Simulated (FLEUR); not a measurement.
# Energy of MnHg against its magnetic moment

MnHg, cubic, space group Pm3̄m (No. 221), a = 3.315 Å. The total spin moment was held at a series of values (the cell holds 2 atoms), computed with PBEsol in FLEUR (8 × 8 × 8 k-points). Energies count from the state without a moment.

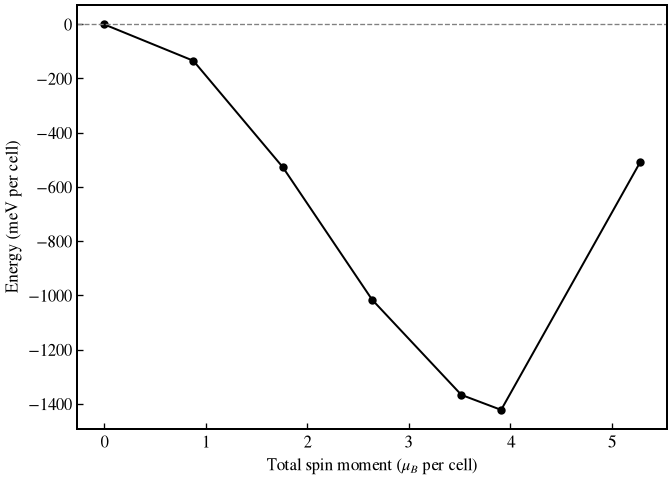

The energy falls as soon as a moment forms, so the state without spin is unstable, as by Stoner's criterion. A run with a free moment settles at 3.91 μB per cell. The lowest point of the curve is 1420 meV below the state without spin. Only uniform moments are compared here; antiferromagnetic orders would need separate runs.

Measured cost of this study's runs, whether or not they are used above (FLEUR, MnHg, 2 atoms, k-mesh 8×8×8), all on 4 MPI ranks of Arm Neoverse V2, shared host:

| run | level | runs | wall time |
| --- | --- | --- | --- |
| SCF | PBEsol, LAPW, spin-polarised | 6 | 12 to 21 s each |
| SCF | PBEsol, LAPW | 1 | 9 s |
| SCF (ended with an error) | PBEsol, LAPW, spin-polarised | 1 | 3.1 s |
